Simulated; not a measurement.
# Cs2SiF6 (Fm-3m):Br_F, thermodynamic levels from a 36-atom cell

Charge states of Br_F in Cs2SiF6 (Fm-3m), set against the band edges. Model: a cell of 36 host atoms with 1 F taken out and 1 Br put in.

Main program and level: unnamed code; place-levels on PBEsol runs: charge-transition levels and formation energies with image-charge correction and potential alignment at the atomic sites.

**1. Starting point**

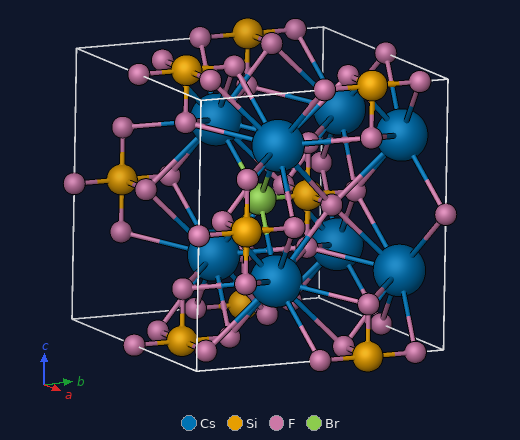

The starting structure, seen slightly off an axis (caesium blue, silicon orange, fluorine pink, bromine green). Some periodic images of atoms are drawn too.

The cell holds 36 atoms: 8 Cs, 4 Si, 23 F and 1 Br. Its edges and angles: a = 8.845 Å, b = 8.845 Å, c = 8.845 Å, α = 90.0°, β = 90.0°, γ = 90.0°. It derives from Cs2SiF6 (space group Fm-3m). Nearest the centre at fractional (0.500, 0.807, 0.500): Br16 at 0.00 Å, Si11 at 1.71 Å, F23 at 2.42 Å, F19 at 2.42 Å, F29 at 2.42 Å, F35 at 2.42 Å, Cs2 at 3.17 Å, Cs8 at 3.17 Å.

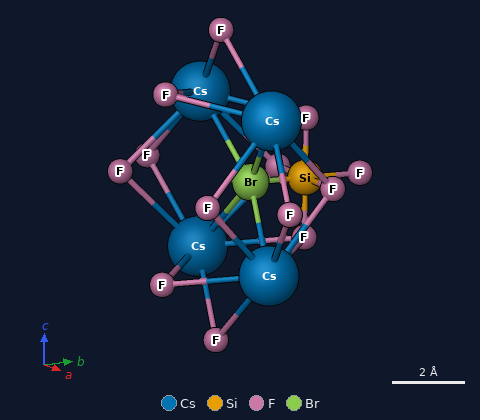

The atoms within 5 Å of the centre.

The host's dielectric constants go in as inputs: 2.06 for the electrons alone, 5.66 with the ions, from a response run on this crystal (DFPT, PBEsol) at that run's own cell.

The cell's shortest repeat is 8.8 Å.

**2. The runs of each charge state**

A transition level is the Fermi level at which two charge states cost the same, so each charge needs its own total energy, at its own relaxed structure.

Each atom starts 0.08 Å or so off its site in a random direction: a symmetric start keeps its symmetry, and would miss off-centre moves and Jahn–Teller distortions. Forces are taken at one point at (¼, ¼, ¼). The cell holds 1 electron more than the neutral one, with a uniform background that keeps it neutral on the whole. The electron count is odd, so at least one spin is unpaired; this run locks the moment at 1 μB.

The sampling was tested on the host first: at the k-points planned (1x1x1 shifted 0.25 0.25 0.25) its energy lies 0.000 eV an atom from the dense-mesh value, under the bound of 0.02 eV set for this test; that bounds the host's error, not the defect's.

One of the inputs; charge, spin and start change from state to state.

The input, qm1_M1.relax/input.yaml:

```yaml
crystal:
  lattice:
    - [8.845254, 0.0, 0.0]
    - [0.0, 8.845254, 0.0]
    - [0.0, 0.0, 8.845254]
  atoms:
    - { symbol: Cs, position: [0.25, 0.25, 0.75] }
    - { symbol: Cs, position: [0.25, 0.75, 0.25] }
    - { symbol: Cs, position: [0.75, 0.25, 0.25] }
    - { symbol: Cs, position: [0.75, 0.75, 0.75] }
    - { symbol: Cs, position: [0.25, 0.25, 0.25] }
    - { symbol: Cs, position: [0.25, 0.75, 0.75] }
    - { symbol: Cs, position: [0.75, 0.25, 0.75] }
    - { symbol: Cs, position: [0.75, 0.75, 0.25] }
    - { symbol: Si, position: [0.0, 0.0, 0.0] }
    - { symbol: Si, position: [0.0, 0.5, 0.5] }
    - { symbol: Si, position: [0.5, 0.0, 0.5] }
    - { symbol: Si, position: [0.5, 0.5, 0.0] }
    - { symbol: F, position: [0.0, 0.30692113, 0.5] }
    - { symbol: F, position: [0.0, 0.80692113, 0.0] }
    - { symbol: F, position: [0.5, 0.30692113, 0.0] }
    - { symbol: F, position: [0.5, 0.80692113, 0.5] }
    - { symbol: F, position: [0.0, 0.0, 0.19307887] }
    - { symbol: F, position: [0.0, 0.5, 0.69307887] }
    - { symbol: F, position: [0.5, 0.0, 0.69307887] }
    - { symbol: F, position: [0.5, 0.5, 0.19307887] }
    - { symbol: F, position: [0.0, 0.0, 0.80692113] }
    - { symbol: F, position: [0.0, 0.5, 0.30692113] }
    - { symbol: F, position: [0.5, 0.0, 0.30692113] }
    - { symbol: F, position: [0.5, 0.5, 0.80692113] }
    - { symbol: F, position: [0.0, 0.19307887, 0.0] }
    - { symbol: F, position: [0.0, 0.69307887, 0.5] }
    - { symbol: F, position: [0.5, 0.19307887, 0.5] }
    - { symbol: F, position: [0.5, 0.69307887, 0.0] }
    - { symbol: F, position: [0.30692113, 0.0, 0.5] }
    - { symbol: F, position: [0.30692113, 0.5, 0.0] }
    - { symbol: F, position: [0.80692113, 0.0, 0.0] }
    - { symbol: F, position: [0.80692113, 0.5, 0.5] }
    - { symbol: F, position: [0.19307887, 0.0, 0.0] }
    - { symbol: F, position: [0.19307887, 0.5, 0.5] }
    - { symbol: F, position: [0.69307887, 0.0, 0.5] }
    - { symbol: F, position: [0.69307887, 0.5, 0.0] }
  supercell: [1, 1, 1]
  defects: [{ substitution: { at: 15, symbol: Br } }]
total_charge: -1
basis:
  ecutwfc: 420
  xc_grid: 2
hamiltonian:
  xc: pbesol
kpoints:
  mp_grid: { grid: [1, 1, 1], shift: [0.25, 0.25, 0.25] }
magnetization:
  spin_polarized: true
  initial_magnetization: 1
  spin_locking: { lock_magnetization: hard }
scf:
  occupations: { method: fixed }
  max_iter: 100
output:
  forces: true
  charged_corrections: { epsilon: 2.06, static_epsilon: 5.66 }
relax:
  f_tol: 0.02
  max_steps: 80
  random_displacement: { amplitude: 0.08, seed: 3941 }
checkpoint:
  write: "../qm1_M1.relax.run"
  compress: false
  write_wavefunctions: true
  write_every: 100000
```

Run with:

```bash
$ dft run input.yaml --threads 4 --pin off --max-ram 13189MiB --backend cpu --events-out ev --progress --plain --runs-dir out
```

The run of this state that the levels use, under PBEsol:

The input, qm1_M1.point/input.yaml:

```yaml
crystal:
  checkpoint: "../qm1_M1.relax.run"
  host: checkpoint
total_charge: -1
basis:
  ecutwfc: 420
  xc_grid: 2
hamiltonian:
  xc: pbesol
kpoints:
  mp_grid: { grid: [1, 1, 1], shift: [0.25, 0.25, 0.25] }
magnetization:
  spin_polarized: true
  initial_magnetization: 1
  spin_locking: { lock_magnetization: hard }
scf:
  occupations: { method: fermi_dirac, width: 0.01 }
  max_iter: 100
output:
  forces: true
  eigenvalues: true
  charged_corrections:
    epsilon: 2.06
    static_epsilon: 5.66
    defect_position: [0.5, 0.806992, 0.5]
  eigenstates: { localisation: true }
  populations: true
  efg: {}
  band_densities: [{ bands: [v1, v1] }, { bands: [c1, c1] }]
  write_density: true
  write_potential: true
  volumetric_format: npy
  elf: true
checkpoint:
  read: "../qm1_M1.relax.run"
  write: "../qm1_M1.point.run"
  compress: false
  write_wavefunctions: false
  write_every: 100000
```

Relaxations under PBEsol at one point at (¼, ¼, ¼); times on 4 threads of Arm Neoverse V2, shared host:

| charge | moment (μB) | occupations | outcome | steps | largest displacement against the far atoms (Å) | time |
| --- | --- | --- | --- | --- | --- | --- |
| −1 | 1 | fixed | converged | 13 | 1.59 | 97 s |
| 0 | 0 | fixed | converged | 7 | 0.78 | 25 s |
| +1 | 1 | fixed | not converged | - | - | 59 s |
| +1 | 1 | fermi-dirac | converged | 15 | 1.70 | 2.8 min |

Single points under PBEsol at one point at (¼, ¼, ¼); times on 4 threads of Arm Neoverse V2, shared host:

| charge | moment (μB) | occupations | outcome | time |
| --- | --- | --- | --- | --- |
| −1 | 1 | fermi-dirac | converged | 13 s |
| 0 | 0 | fermi-dirac | converged | 5.5 s |
| +1 | 1 | fermi-dirac | converged | 12 s |

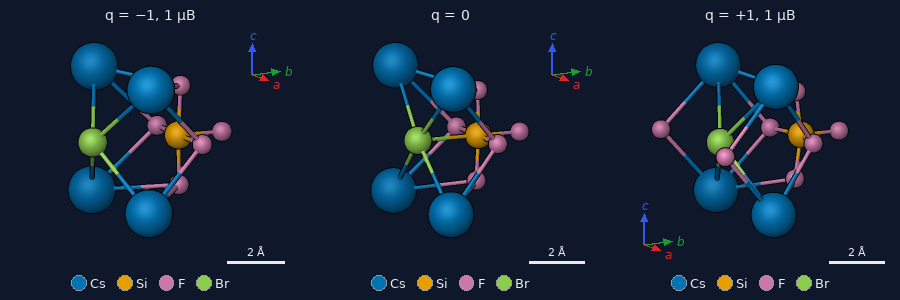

The structures near the centre after relaxation with PBEsol, by charge.

Distances (Å) from Br16 to the nearest atoms after relaxation with PBEsol:

| charge | moment (μB) | 1. | 2. | 3. | 4. | 5. | 6. |
| --- | --- | --- | --- | --- | --- | --- | --- |
| −1 | 1 | F 3.00 | F 3.00 | F 3.00 | F 3.00 | Cs 3.33 | Cs 3.33 |
| 0 | 0 | Si 2.48 | F 2.96 | F 2.96 | F 2.96 | F 2.96 | Cs 3.32 |
| +1 | 1 | F 2.65 | F 2.97 | F 2.98 | F 3.09 | F 3.39 | Si 3.41 |

**3. Levels against the band edges, PBEsol, one point at (¼, ¼, ¼)**

A charged cell interacts with its images and the background, and its potential has another zero than the host's. place-levels removes the first by a point-charge model, screened by the static dielectric constant since the ions have relaxed around the charge, and the second by comparing potentials at atoms far from the defect.

The host is a run of the defect-free crystal in the same cutoffs, grids and k-points, so that basis and sampling errors cancel in part in the differences. Its band edges come from a run of the primitive cell that searches the zone for them. Chemical potentials are energies per atom of F (F2 molecule) and Br (solid Br2 (Cmce)), run with the same functional and cutoff.

The input, levels.point.yaml:

```yaml
host:
  run: host.point.run
  levels_from: { run: edges.point.run }
states: [qm1_M1.point.run, q0.point.run, qp1_M1.point.run]
geometry_from:
  qm1_M1.point.run: qm1_M1.relax.run
  q0.point.run: q0.relax.run
  qp1_M1.point.run: qp1_M1.relax_smeared.run
  host.point.run: host.relax.run
chemical_potentials:
  F:
    energy: -797.642924
    dataset: <sha256 of the dataset>
  Br:
    energy: -2736.47272
    dataset: "<sha256 of the dataset>"
epsilon: 2.06
static_epsilon: 5.66
vertical:
  - { from: qm1_M1.point.run, to: qm1_M1.point_neutral.run }
  - { from: qp1_M1.point.run, to: qp1_M1.point_neutral.run }
```

Run with:

```bash
$ dft place-levels levels.point.yaml -- --threads 4 --pin off --max-ram 13189MiB
```

Numbers of over 12 decimals in the logs are rounded to 6 here.

The program printed:

```text
[... repeated set-up lines and file paths are left out, and long positions are rounded to six places ...]
(+1/0) 0.941 eV above the valence edge, 6.270 eV under the conduction edge
(0/-1) 7.430 eV above the valence edge, in the conduction band
formation energy of charge +1: +2.412 eV with the Fermi level at the valence edge
formation energy of charge 0: +3.353 eV with the Fermi level at the valence edge
formation energy of charge -1: +10.783 eV with the Fermi level at the valence edge
vertical -1 to 0: no energy, since no alignment is typed
  the change from vertical[0].from (qm1_M1.point.run) to vertical[0].to (qm1_M1.point_neutral.run): by its spins about the atoms it stands at 0.499 0.009 0.499, with an rms radius of about 1.9 Å (1.1 1.1 1.1 Å across the planes of the cell's vectors); [...]
vertical +1 to 0: no energy, since no alignment is typed
  the change from vertical[1].from (qp1_M1.point.run) to vertical[1].to (qp1_M1.point_neutral.run): by its potential at epsilon 2.06 it stands at 0.525 0.643 0.500, with an rms radius of about 1.9 Å (1.5 0.7 0.9 Å across the planes of the cell's vectors); [...]
  edges by pbesol of host.levels_from (edges.point.run), its mesh sampled to repeats of 37.53 Å (the valence edge +0.010 eV and the conduction edge -0.642 eV from those of the host's own run), gap 7.211 eV; the host is sampled to repeats of 12.51 Å
  the defect's cells are sampled to repeats of 12.51 Å, like sampling
  charge +1: -68368.6929 eV with its correction of +0.621 eV, at epsilon 5.66, aligned at sites: +0.2132 eV, mean over 21 atomic sites at or beyond 4.42 Å from the host's site at [0.5000, 0.8069, 0.5000] by the defect at [0.5000, 0.8070, 0.5000], with [...]
  charge 0: +0.000 eV for its dipole among its images, +0.000 omitted
  charge -1: -68358.6060 eV with its correction of +0.119 eV, at epsilon 5.66, aligned at sites: +0.2891 eV, mean over 21 atomic sites at or beyond 4.42 Å from the host's site at [0.5000, 0.8069, 0.5000] by the defect at [0.5000, 0.8070, 0.5000], with [...]
  of states[2] (qp1_M1.point.run): its alignment with the host at atomic sites is doubtful: the mean over the far sites moves by +0.0804 eV from their farther parts to their nearer, more than 0.05 eV. [...]
  of states[1] (q0.point.run): its displacements don't fall off away from the defect: farther atoms stand 0.074 Å off the host's places. [...]
  of states[0] (qm1_M1.point.run): its alignment with the host at atomic sites is doubtful: the mean over the far sites moves by -0.0605 eV from their farther parts to their nearer, more than 0.05 eV. [...]
  of vertical[0].from (qm1_M1.point.run): its displacements don't fall off away from the defect: farther atoms stand 0.067 Å off the host's places. [...]
  of vertical[0].to (qm1_M1.point_neutral.run): its displacements don't fall off away from the defect: farther atoms stand 0.067 Å off the host's places. [...]
  of vertical[1].from (qp1_M1.point.run): its displacements don't fall off away from the defect: farther atoms stand 0.091 Å off the host's places. [...]
  of vertical[1].to (qp1_M1.point_neutral.run): its displacements don't fall off away from the defect: farther atoms stand 0.091 Å off the host's places. [...]
```

Wall time 0.27 s (4 threads of Arm Neoverse V2, shared host).

Under PBEsol the gap is 7.21 eV, (+1/0) 0.94, (0/−1) 7.43 (outside the gap) eV.

Levels between the charges placed, in eV above the valence top:

|  | gap (eV) | (+1/0) | (0/−1) |
| --- | --- | --- | --- |
| PBEsol | 7.21 | 0.94 | 7.43 |

Corrections by state:

| charge | moment (μB) | image terms and alignment (eV) | band filling (eV) | ε used | over the lowest of its charge, as the program ranks them, band filling apart (eV) |
| --- | --- | --- | --- | --- | --- |
| +1 | 1.0 | 0.621 | - | 5.66 | 0.000 |
| 0 | 0.0 | 0.000 | - | - | 0.000 |
| −1 | 1.0 | 0.119 | - | 5.66 | 0.000 |

The charged structures listed were also run neutral, and place-levels reads from each pair, by the potential or the spins, how wide the charge is by which they differ; that can be the carrier of either run.

| charge | rms radius (Å) | spread where it is widest against the cell (Å) | wide from (Å) | reading |
| --- | --- | --- | --- | --- |
| +1 | 1.9 | 1.46 | 1.53 | narrow |
| −1 | 1.9 | 1.11 | 1.53 | narrow |

The neutral runs of these pairs need not share the spin of the lowest neutral state, and very wide values only mean spread over the cell.

From the program's caveats on the states, each cut to its opening words:

- charge +1 (1 μB): its alignment with the host at atomic sites is doubtful: the mean over the far sites moves by +0.0804 eV from their farther parts to their nearer, more than [...]
- charge +1 (1 μB): its displacements don't fall off away from the defect: farther atoms stand 0.091 Å off the host's places
- charge 0: its displacements don't fall off away from the defect: farther atoms stand 0.074 Å off the host's places
- charge −1 (1 μB): its alignment with the host at atomic sites is doubtful: the mean over the far sites moves by -0.0605 eV from their farther parts to their nearer, more than [...]
- charge −1 (1 μB): its displacements don't fall off away from the defect: farther atoms stand 0.067 Å off the host's places
- charge −1 (1 μB): flagged: stability check not made

Chemical potentials of the elements' reference phases, run alike. Formation energy by charge state (elemental references; gap 7.21 eV):

| charge | at valence top (eV) | at conduction bottom (eV) | correction included (eV) |
| --- | --- | --- | --- |
| +1 | 2.41 | 9.62 | 0.62 |
| 0 | 3.35 | 3.35 | 0.00 |
| −1 | 10.78 | 3.57 | 0.12 |

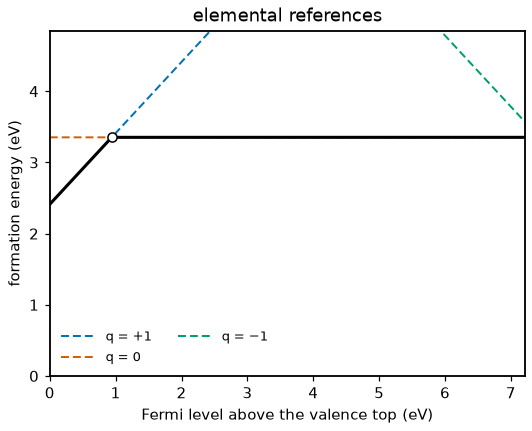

Formation energy against Fermi level; the thick line follows the lowest charge state and circles mark the transition levels.

The charge transition levels (eV, zero at the valence-band top of the host):

|  | conduction bottom | valence top |
| --- | --- | --- |
| Br_F | 7.21 | 0.00 |

|  | level | energy (eV) |
| --- | --- | --- |
| Br_F | (+1/0) | 0.94 |
| Br_F | (0/−1) | 7.43 |

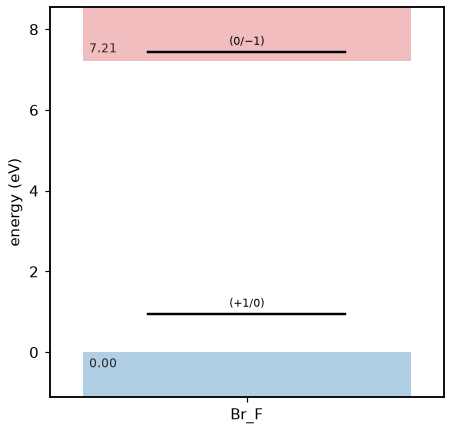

Charge transition levels. Shaded: valence and conduction bands.

**4. Levels against the band edges, PBEsol, k-mesh 1x1x1 Gamma**

The energy is taken again at the zone centre alone, on the same structure.

The input, qm1_M1.s0/input.yaml:

```yaml
crystal:
  checkpoint: "../qm1_M1.relax.run"
  host: checkpoint
total_charge: -1
basis:
  ecutwfc: 420
  xc_grid: 2
hamiltonian:
  xc: pbesol
kpoints:
  mp_grid: { grid: [1, 1, 1] }
magnetization:
  spin_polarized: true
  initial_magnetization: 1
  spin_locking: { lock_magnetization: hard }
scf:
  occupations: { method: fermi_dirac, width: 0.01 }
  max_iter: 100
output:
  forces: true
  eigenvalues: true
  charged_corrections:
    epsilon: 2.06
    static_epsilon: 5.66
    defect_position: [0.5, 0.806992, 0.5]
checkpoint:
  read: "../qm1_M1.relax.run"
  write: "../qm1_M1.s0.run"
  compress: false
  write_wavefunctions: false
  write_every: 100000
```

Run time: 8.1 s. Hardware: 4 threads; peak memory 1 GiB.

The input, levels.s0.yaml:

```yaml
host:
  run: host.s0.run
  levels_from: { run: edges.s0.run }
states: [qm1_M1.s0.run, q0.s0.run, qp1_M1.s0.run]
geometry_from:
  qm1_M1.s0.run: qm1_M1.relax.run
  q0.s0.run: q0.relax.run
  qp1_M1.s0.run: qp1_M1.relax_smeared.run
  host.s0.run: host.relax.run
chemical_potentials:
  F:
    energy: -797.642924
    dataset: <sha256 of the dataset>
  Br:
    energy: -2736.47272
    dataset: "<sha256 of the dataset>"
```

Run with:

```bash
$ dft place-levels levels.s0.yaml -- --threads 4 --pin off --max-ram 13189MiB
```

The program printed:

```text
(+1/0) 0.947 eV above the valence edge, 6.264 eV under the conduction edge
(0/-1) 7.317 eV above the valence edge, in the conduction band
formation energy of charge +1: +2.406 eV with the Fermi level at the valence edge
formation energy of charge 0: +3.353 eV with the Fermi level at the valence edge
formation energy of charge -1: +10.670 eV with the Fermi level at the valence edge
  edges by pbesol of host.levels_from (edges.s0.run), its mesh sampled to repeats of 37.53 Å (the valence edge +0.003 eV and the conduction edge -0.002 eV from those of the host's own run), gap 7.211 eV; the host is sampled to repeats of 8.85 Å
[... the lines on each state left out ...]
```

It took 0.16 s on 4 threads.

Under PBEsol the gap is 7.21 eV, (+1/0) 0.95, (0/−1) 7.32 (outside the gap) eV; the stage before (PBEsol, at other k-points) gave a gap of 7.21 eV and levels within 0.11 eV of these.

**5. place-levels, PBEsol, k-mesh 1x1x1 zone corner**

The energy is taken again at a 1×1×1 shifted mesh, on the same structure.

qm1_M1.s1/input.yaml, as its differences from qm1_M1.s0/input.yaml of step 4:

```diff
@@ -10,3 +10,3 @@
 kpoints:
-  mp_grid: { grid: [1, 1, 1] }
+  mp_grid: { grid: [1, 1, 1], shift: [0.5, 0.5, 0.5] }
 magnetization:
@@ -27,3 +27,3 @@
   read: "../qm1_M1.relax.run"
-  write: "../qm1_M1.s0.run"
+  write: "../qm1_M1.s1.run"
   compress: false
```

Elapsed: 6.8 s, on 4 threads; peak memory 1.3 GiB.

The input, levels.s1.yaml:

```yaml
host:
  run: host.s1.run
  levels_from: { run: edges.s1.run }
states: [qm1_M1.s1.run, q0.s1.run, qp1_M1.s1.run]
geometry_from:
  qm1_M1.s1.run: qm1_M1.relax.run
  q0.s1.run: q0.relax.run
  qp1_M1.s1.run: qp1_M1.relax_smeared.run
  host.s1.run: host.relax.run
chemical_potentials:
  F:
    energy: -797.642924
    dataset: <sha256 of the dataset>
  Br:
    energy: -2736.47272
    dataset: "<sha256 of the dataset>"
```

Run with:

```bash
$ dft place-levels levels.s1.yaml -- --threads 4 --pin off --max-ram 13189MiB
```

The program printed:

```text
(+1/0) 0.977 eV above the valence edge, 6.234 eV under the conduction edge
(0/-1) 7.494 eV above the valence edge, in the conduction band
formation energy of charge +1: +2.416 eV with the Fermi level at the valence edge
formation energy of charge 0: +3.392 eV with the Fermi level at the valence edge
formation energy of charge -1: +10.886 eV with the Fermi level at the valence edge
[...]
[... the lines on each state left out ...]
```

Run time: 0.16 s. Hardware: 4 threads.

Under PBEsol the gap is 7.21 eV, (+1/0) 0.98, (0/−1) 7.49 (outside the gap) eV; the stage before (PBEsol, at other k-points) gave a gap of 7.21 eV and levels within 0.18 eV of these.

**6. Levels against the band edges, PBEsol, k-mesh 2x2x2 Gamma**

The energy is taken again at a 2×2×2 Γ-centred mesh, on the same structure.

qm1_M1.s2/input.yaml, as its differences from qm1_M1.s1/input.yaml of step 5:

```diff
@@ -10,3 +10,3 @@
 kpoints:
-  mp_grid: { grid: [1, 1, 1], shift: [0.5, 0.5, 0.5] }
+  mp_grid: { grid: [2, 2, 2] }
 magnetization:
@@ -27,3 +27,3 @@
   read: "../qm1_M1.relax.run"
-  write: "../qm1_M1.s1.run"
+  write: "../qm1_M1.s2.run"
   compress: false
```

It took 41 s on 4 threads; peak memory 3.2 GiB; 2.6 min of CPU time.

The input, levels.s2.yaml:

```yaml
host:
  run: host.s2.run
  levels_from: { run: edges.s2.run }
states: [qm1_M1.s2.run, q0.s2.run, qp1_M1.s2.run]
geometry_from:
  qm1_M1.s2.run: qm1_M1.relax.run
  q0.s2.run: q0.relax.run
  qp1_M1.s2.run: qp1_M1.relax_smeared.run
  host.s2.run: host.relax.run
chemical_potentials:
  F:
    energy: -797.642924
    dataset: <sha256 of the dataset>
  Br:
    energy: -2736.47272
    dataset: "<sha256 of the dataset>"
```

Run with:

```bash
$ dft place-levels levels.s2.yaml -- --threads 4 --pin off --max-ram 13189MiB
```

The program printed:

```text
(+1/0) 0.939 eV above the valence edge, 6.271 eV under the conduction edge
(0/-1) 7.430 eV above the valence edge, in the conduction band
formation energy of charge +1: +2.414 eV with the Fermi level at the valence edge
formation energy of charge 0: +3.353 eV with the Fermi level at the valence edge
formation energy of charge -1: +10.783 eV with the Fermi level at the valence edge
[...]
[... the lines on each state left out ...]
```

Elapsed: 0.17 s, on 4 threads.

Under PBEsol the gap is 7.21 eV, (+1/0) 0.94, (0/−1) 7.43 (outside the gap) eV; the stage before (PBEsol, at other k-points) gave a gap of 7.21 eV and levels within 0.06 eV of these.

[end of part 1 of 2]

[Logs are printed without paths, hosts, clocks, repeated set-up lines and the standing remarks that a program may print on its own settings, such as how far it seeks lower states.]

[Hosts, paths, dates, database ids (printed as entryN), source tags and the programs' standing remarks are cut or masked in the printed files.]

[Where a table of states has a column of steps, it counts the stored structures, which are thinned; the runs took as many ionic steps or more.]

[A defect's name tells the site on which it was built; relaxed atoms can leave that site.]

[For some hosts the program warned that the k-mesh of the response run may be too coarse for force constants and the static dielectric constant; such warnings are not shown here.]
